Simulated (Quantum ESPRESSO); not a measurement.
## SrO: gap against volume, fitted and tested on a withheld row

The database entry behind the starting cell differs from later determinations by our own check (about 0.5 % short), so it need not match the best structure at ambient conditions.

System: SrO, 1 Sr and 1 O in the cell, space group Fm-3m. From the study “SrO: band edges against volume”.

Method: DFT PBE, scalar-relativistic, plane waves, SSSP efficiency pseudopotentials (Quantum ESPRESSO 7.5). Settings shared by all rows: cutoff 60 Ry, 6×6×6 k-mesh, Gaussian occupations, smearing width 0.001 Ry, 16 bands. A parabola through the 5 volumes nearest rest with the conduction minimum at X gives dE_g/dlnV = 0.33 eV at V/V0 = 1, and the pressures give a bulk modulus of 85 GPa there, so the gap moves by -4 meV/GPa. Semilocal functionals usually give gaps that are too small, and light masses that are too light along with them. Spin–orbit coupling is left out, which can shift and split bands of the heavier elements.

Each row is one run; the cell is scaled evenly and the fractional positions agree within 0.0002.

Computed values, one withheld (times on 4 MPI ranks of Intel Xeon Platinum 8488C (Sapphire Rapids), shared host):

| volume (Å³/atom) | gap (eV) | time |
| --- | --- | --- |
| 15.395 | ? | 13 s |
| 15.92 | 3.2726 | 15 s |
| 16.444 | 3.2961 | 15 s |
| 16.794 | 3.3083 | 14 s |
| 17.144 | 3.3182 | 13 s |
| 17.494 | 3.3258 | 14 s |
| 17.844 | 3.3316 | 15 s |
| 18.194 | 3.3354 | 13 s |
| 18.544 | 3.3380 | 16 s |

**Question.** Choose a law, fit it, and give the withheld gap (volume = 15.395 Å³/atom).

**Law.** While the same band edges bound the gap, it moves smoothly with the deformation; a parabola in u = ln(V/17.144) holds the slope and its change. In symbols, E_g = c0 + c1 u + c2 u², with gap in eV.

**Fit.** Least squares on 8 rows gives c0 = 3.31813, c1 = 0.435824 and c2 = -2.37638.

| volume (Å³/atom) | u | computed | fit | computed − fit |
| --- | --- | --- | --- | --- |
| 15.92 | -0.074072 | 3.2726 | 3.27281 | -0.00021 |
| 16.444 | -0.041688 | 3.2961 | 3.29583 | 0.00027 |
| 16.794 | -0.020627 | 3.3083 | 3.30813 | 0.00017 |
| 17.144 | 0 | 3.3182 | 3.31813 | 0.00007 |
| 17.494 | 0.02021 | 3.3258 | 3.32597 | -0.00017 |
| 17.844 | 0.040019 | 3.3316 | 3.33177 | -0.00017 |
| 18.194 | 0.059444 | 3.3354 | 3.33564 | -0.00024 |
| 18.544 | 0.078498 | 3.3380 | 3.33770 | 0.00030 |

The slope at u = 0 is 0.436 eV per unit of ln V, the volume deformation potential of the gap.

**Prediction.** At volume = 15.395 Å³/atom, u = -0.10761, so the law predicts 3.24372 eV. The computed value is 3.2358 eV, 0.00792 below the prediction (0.2 % of it). The row lies beyond the fitted rows, so this is an extrapolation. The miss is 38 times the rms residual of the fit, 0.00021.

So the prediction fails: the law follows the fitted rows but not this one.

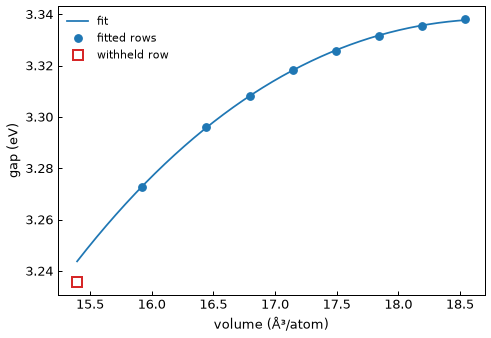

The rows, the fitted law and the withheld row.

[Hosts, paths, dates, database ids (printed as entryN), source tags and the programs' standing remarks are cut or masked in the printed files.]
